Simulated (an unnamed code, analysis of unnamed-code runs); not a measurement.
# Preparing ScOF (P2_1/c) as a host crystal

Aim: the runs on the perfect crystal ScOF (P2_1/c) that a defect calculation needs first.

Calculated with the unnamed code; plane-wave PAW DFT, PBEsol; single point of the host's primitive cell on a dense mesh, in the first sound run; inputs show where later runs differ.

## 1. The structure

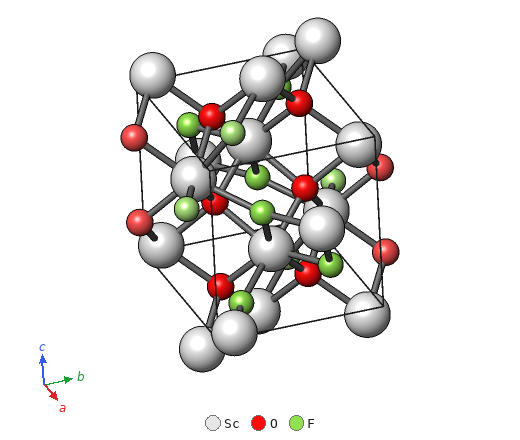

The cell as given, slightly off an axis (scandium white, oxygen red, fluorine green). Some periodic images of atoms are drawn too.

## 2. Primitive cell on a dense mesh

A dense mesh gives the host's converged energy, against which the supercell's sampling is tested.

dense/input.yaml reads:

```yaml
crystal:
  lattice:
    - [5.1537628936, 0.0, -0.005580872]
    - [0.0, 5.1244897808, 0.0]
    - [-0.899249505, 0.0, 5.1352937698]
  atoms:
    - { symbol: Sc, position: [0.69172872, 0.472020584, 0.288034661] }
    - { symbol: Sc, position: [0.30827128, 0.972020584, 0.211965339] }
    - { symbol: Sc, position: [0.30827128, 0.527979416, 0.711965339] }
    - { symbol: Sc, position: [0.69172872, 0.027979416, 0.788034661] }
    - { symbol: O, position: [0.5437008799, 0.7462066387, 0.0119435432] }
    - { symbol: O, position: [0.4562991201, 0.2462066387, 0.4880564568] }
    - { symbol: O, position: [0.4562991201, 0.2537933613, 0.9880564568] }
    - { symbol: O, position: [0.5437008799, 0.7537933613, 0.5119435432] }
    - { symbol: F, position: [0.9427333576, 0.3272621715, 0.659059923] }
    - { symbol: F, position: [0.0572666424, 0.8272621715, 0.840940077] }
    - { symbol: F, position: [0.0572666424, 0.6727378285, 0.340940077] }
    - { symbol: F, position: [0.9427333576, 0.1727378285, 0.159059923] }
basis:
  ecutwfc: 420
  xc_grid: 2
hamiltonian:
  xc: pbesol
kpoints:
  mp_grid: { grid: [6, 6, 6] }
scf:
  occupations: { method: fermi_dirac, width: 0.01 }
  max_iter: 80
```

Started as:

```console
$ dft run input.yaml --threads 4 --pin off --max-ram 15073MiB --backend cpu --events-out ev --progress --plain --runs-dir out
```

Numbers of over 12 decimals in the logs are rounded to 6 here.

Log:

```text
Engine: dft, aarch64-unknown-linux-gnu
Pseudopotentials: kind: paw
Pseudopotential: Sc, paw, valence charge 11, recommended cutoff 420 eV (normal), Sc.paw
Pseudopotential: O, paw, valence charge 6, recommended cutoff 420 eV (normal), O.paw
Pseudopotential: F, paw, valence charge 7, recommended cutoff 420 eV (normal), F.paw
Functional definition: PBEsol
  exchange = pbesol_x
  correlation = pbesol_c
Crystal: 12 atoms, lattice volume = 135.599 Å³
Basis set: ecut = 420 eV, 2651 PW (Γ), exchange–correlation on 72×72×72 points (8 copies of the dense FFT grid, shifted against one another)
Bands: 60, of which v1, the nominal top of the filled ones, is band 48 counted from 1 (47 counted from 0)
Symmetry: 4 space group operations
Space group: P21/c (ITA 14), of the structure as read, at distance tolerance 5.1e-5 Å
k-points: 80 of 216
Non-local potential: Sc, projectors of the file, l = 0: 3, l = 1: 2, l = 2: 3, l = 3: 1
Non-local potential: O, projectors of the file, l = 0: 2, l = 1: 2, l = 2: 1
Non-local potential: F, projectors of the file, l = 0: 2, l = 1: 2, l = 2: 1
PAW form: soft (Blöchl's): semilocal exchange-correlation on the pseudo side does not see the compensation charge
PAW frozen core: Sc, regenerated for the run's functional, and the local potential with it (the file was generated under x = pbe(κ = 0.804, μ = 0.219515), c = pbe(β = 0.066725))
PAW frozen core: O, regenerated for the run's functional, and the local potential with it (the file was generated under x = pbe(κ = 0.804, μ = 0.219515), c = pbe(β = 0.066725))
PAW frozen core: F, regenerated for the run's functional, and the local potential with it (the file was generated under x = pbe(κ = 0.804, μ = 0.219515), c = pbe(β = 0.066725))
PAW one-centre angular grid: Sc, 590 points (default); XC on 64 Gauss nodes
PAW one-centre angular grid: O, 110 points (default); XC on 64 Gauss nodes
PAW one-centre angular grid: F, 110 points (default); XC on 64 Gauss nodes
Initial density: superposition of atomic densities (neutral atoms: chi_scale 0, normalization atom), corrected by the library's trained network
Initial wavefunctions: pseudopotential atomic-orbital guess
Functional: x = pbesol(κ = 0.804, μ = 0.123457), c = pbesol(β = 0.046)
SCF iter   1: F=—  HF=-13915.134202 eV  |F-HF|=—  |Δ(HF+E_count)|=         —  Δρ=1.70e-2  dr2=2.96e-1  ethr=1.77e-3  ⟨swp⟩=5.1  Hψ=17516  notcnv=0  defer=48
preconditioner: auto → Resta (q_TF=auto, 2.576 Å⁻¹)  ε∞=3.9  [insulator: Δε(μ)=4.356 eV  Ē_g=17.495 eV  σ=0.010 eV  W_gap=1.00  n_scr=36 (ndim 8)  ℏωp=29.9 eV  f_vac=0.063  D(μ)=0.00/eV (n_scr^D=0)  ε∞_Penn≈3.9]
SCF iter   2: F=—  HF=-13915.064861 eV  |F-HF|=—  |Δ(HF+E_count)|=   6.93e-2  Δρ=4.96e-3  dr2=2.24e-2  ethr=3.08e-4  ⟨swp⟩=2.1  Hψ=8236  notcnv=0  defer=490
SCF iter   3: F=—  HF=-13915.060344 eV  |F-HF|=—  |Δ(HF+E_count)|=   4.52e-3  Δρ=1.62e-3  dr2=2.86e-3  ethr=2.33e-5  ⟨swp⟩=2.7  Hψ=7137  notcnv=0  defer=250
automatic band count: iteration 3 solves 57 bands in place of 60: the levels show a gap, and the empty bands left out lie too high to hold charge; the band table lists the bands solved (type scf.n_extra_bands for more)
SCF iter   4: F=—  HF=-13915.060361 eV  |F-HF|=—  |Δ(HF+E_count)|=   1.74e-5  Δρ=7.20e-4  dr2=4.73e-4  ethr=2.98e-6  ⟨swp⟩=2.2  Hψ=8314  notcnv=0  defer=250
SCF iter   5: F=—  HF=-13915.060353 eV  |F-HF|=—  |Δ(HF+E_count)|=   8.33e-6  Δρ=1.99e-4  dr2=6.22e-5  ethr=4.93e-7  ⟨swp⟩=2.0  Hψ=6739  notcnv=0  defer=250
SCF iter   6: F=—  HF=-13915.060289 eV  |F-HF|=—  |Δ(HF+E_count)|=   6.36e-5  Δρ=4.09e-5  dr2=3.15e-6  ethr=6.48e-8  ⟨swp⟩=2.0  Hψ=6243  notcnv=0  defer=250
SCF iter   7: F=—  HF=-13915.060292 eV  |F-HF|=—  |Δ(HF+E_count)|=   2.85e-6  Δρ=1.06e-5  dr2=1.66e-7  ethr=3.28e-9  ⟨swp⟩=2.0  Hψ=7498  notcnv=0  defer=250
SCF iter   8: F=-13915.060292 eV  HF=-13915.060292 eV  |F-HF|=1.81e-8  |Δ(HF+E_count)|=   1.04e-7  Δρ=3.27e-6  dr2=1.74e-8  ethr=1.41e-10  ⟨swp⟩=2.0  Hψ=8720  notcnv=0
SCF 1 converged in 8 iterations: F = -13915.060292 eV  dr2 = 1.74e-8
  greatest PAW one-centre occupation: 0.998 electrons in one spin orbital (limit 2), on the Sc atom at site 3 (counted from 0), in its partial waves of l = 0
SCF converged after 8 iterations
Free energy (F): -13915.060292 eV
Harris-Foulkes:  -13915.060292 eV  (|F-HF|=1.81e-8)
Internal energy: -13915.060292 eV  (E = F + TS)
E sigma→0 (E₀):  -13915.060292 eV
Fermi energy:    9.713404 eV
--- Per-component energies (eV) ---
  E_band       = -705.688101
  E_kinetic    = 2583.804818
  E_local      = -6529.967388  (includes V_loc(G=0)·N_el)
  E_nonlocal   = 804.998511
  E_hartree    = 2301.968502
  E_xc         = -1029.556265
  E_vxc        = -1307.573914  (∫ρ·V_xc dr)
  E_paw        = -5106.822313  (= ΣΔE_a)
  E_vpaw       = -860.906974  (= ΣTr[D̂ρ^β])
  E_aug_tail   = 0.018126  (compensation charges beyond the density's cutoff)
  E_ewald      = -6940.331307
  E_core_change = 0.827022  (= ΣΔE_core)
  E_smearing   = -0.000000  (= −TS)
  E_closure    = 0.000000  (closes the sum)
  Σ components = -13915.060292   (vs F -13915.060292, Δ=0.00e0)
```

Wall time 9.7 s (4 threads of Arm Neoverse V1, shared host); peak memory 0.78 GiB; 38 s of CPU time.

## 3. Self-consistent run

This step: plane-wave PAW DFT, PBEsol; single point of the defect-free supercell, a test of its k-points (unnamed code).

System of this step: ScOF (P2_1/c). The cell holds 144 atoms: 48 Sc, 48 O and 48 F. Cell: a = 11.511 Å, b = 14.536 Å, c = 10.427 Å, α = 82.9°, β = 98.9°, γ = 108.7°.

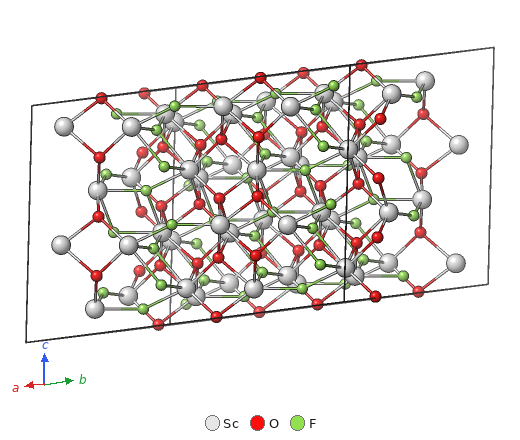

The cell of this step (scandium white, oxygen red, fluorine green).

pristine.sampling/input.yaml reads:

```yaml
crystal:
  lattice:
    - [10.3075257872, 5.1244897808, -0.011161744]
    - [-10.3075257872, 10.2489795616, 0.011161744]
    - [-1.79849901, 0.0, 10.2705875396]
  atoms:
    - { symbol: Sc, position: [0.0545831014, 0.2087187413, 0.1440173305] }
    - { symbol: Sc, position: [0.3879164347, 0.0420520746, 0.1440173305] }
    - { symbol: Sc, position: [0.721249768, 0.375385408, 0.1440173305] }
    - { symbol: Sc, position: [0.0934306213, 0.4392949814, 0.1059826695] }
    - { symbol: Sc, position: [0.4267639547, 0.2726283146, 0.1059826695] }
    - { symbol: Sc, position: [0.760097288, 0.105961648, 0.1059826695] }
    - { symbol: Sc, position: [0.278750232, 0.124614592, 0.3559826695] }
    - { symbol: Sc, position: [0.6120835653, 0.4579479254, 0.3559826695] }
    - { symbol: Sc, position: [0.9454168986, 0.2912812587, 0.3559826695] }
    - { symbol: Sc, position: [0.239902712, 0.394038352, 0.3940173305] }
    - { symbol: Sc, position: [0.5732360453, 0.2273716854, 0.3940173305] }
    - { symbol: Sc, position: [0.9065693787, 0.0607050186, 0.3940173305] }
    - { symbol: O, position: [0.0966358396, 0.3247853996, 0.0059717716] }
    - { symbol: O, position: [0.4299691729, 0.1581187329, 0.0059717716] }
    - { symbol: O, position: [0.7633025062, 0.4914520662, 0.0059717716] }
    - { symbol: O, position: [0.2341685863, 0.0060190262, 0.2440282284] }
    - { symbol: O, position: [0.5675019196, 0.3393523596, 0.2440282284] }
    - { symbol: O, position: [0.9008352529, 0.1726856929, 0.2440282284] }
    - { symbol: O, position: [0.2366974938, 0.0085479338, 0.4940282284] }
    - { symbol: O, position: [0.5700308271, 0.3418812671, 0.4940282284] }
    - { symbol: O, position: [0.9033641604, 0.1752146004, 0.4940282284] }
    - { symbol: O, position: [0.0991647471, 0.3273143071, 0.2559717716] }
    - { symbol: O, position: [0.4324980804, 0.1606476404, 0.2559717716] }
    - { symbol: O, position: [0.7658314137, 0.4939809738, 0.2559717716] }
    - { symbol: F, position: [0.0899985098, 0.1186318309, 0.3295299615] }
    - { symbol: F, position: [0.4233318431, 0.4519651642, 0.3295299615] }
    - { symbol: F, position: [0.7566651764, 0.2852984976, 0.3295299615] }
    - { symbol: F, position: [0.2948429379, 0.2662096168, 0.4204700385] }
    - { symbol: F, position: [0.6281762713, 0.0995429501, 0.4204700385] }
    - { symbol: F, position: [0.9615096046, 0.4328762834, 0.4204700385] }
[... 108 atom lines left out ...]
    - { symbol: F, position: [0.2433348236, 0.7147015024, 0.6704700385] }
    - { symbol: F, position: [0.5766681569, 0.5480348358, 0.6704700385] }
    - { symbol: F, position: [0.9100014902, 0.8813681691, 0.6704700385] }
    - { symbol: F, position: [0.0384903954, 0.5671237166, 0.5795299615] }
    - { symbol: F, position: [0.3718237287, 0.9004570499, 0.5795299615] }
    - { symbol: F, position: [0.7051570621, 0.7337903832, 0.5795299615] }
basis:
  ecutwfc: 420
  xc_grid: 2
hamiltonian:
  xc: pbesol
kpoints:
  mp_grid: { grid: [1, 1, 1] }
scf:
  occupations: { method: fermi_dirac, width: 0.01 }
  max_iter: 80
```

Log:

```text
[...]
Crystal: 144 atoms, lattice volume = 1627.194 Å³
Basis set: ecut = 420 eV, 31801 PW (Γ), exchange–correlation on 160×200×144 points (8 copies of the dense FFT grid, shifted against one another)
Bands: 720, of which v1, the nominal top of the filled ones, is band 576 counted from 1 (575 counted from 0)
Symmetry: 24 space group operations
[...]
k-points: 1
[...]
SCF iter   1: F=—  HF=-166981.391378 eV  |F-HF|=—  |Δ(HF+E_count)|=         —  Δρ=1.68e-2  dr2=3.47e0  ethr=1.77e-3  ⟨swp⟩=4.0  Hψ=2602  notcnv=0  defer=55
[...]
SCF iter   8: F=-166980.524571 eV  HF=-166980.524571 eV  |F-HF|=8.95e-8  |Δ(HF+E_count)|=   1.20e-6  Δρ=5.93e-6  dr2=5.43e-7  ethr=8.68e-11  ⟨swp⟩=3.0  Hψ=1522  notcnv=0
SCF 1 converged in 8 iterations: F = -166980.524571 eV  dr2 = 5.43e-7
[...]
SCF converged after 8 iterations
Free energy (F): -166980.524571 eV
[...]
Internal energy: -166980.524571 eV  (E = F + TS)
E sigma→0 (E₀):  -166980.524571 eV
Fermi energy:    9.692184 eV
[...]
```

Run time: 36 s. Hardware: 4 threads; peak memory 2.9 GiB; 2.3 min of CPU time.

This step gave:

```yaml
energy_over_dense_mesh: 0.001382 eV/atom
```

(Part 1 of 3 ends here.)

[Logs are printed without paths, hosts, clocks, repeated set-up lines and the standing remarks that a program may print on its own settings, such as how far it seeks lower states.]

[Hosts, paths, dates, database ids (printed as entryN), source tags and the programs' standing remarks are cut or masked in the printed files.]

[Runs of the host that timed out are not shown.]

[For some hosts the program warned that the k-mesh of the response run may be too coarse for force constants and the static dielectric constant; such warnings are not always shown.]
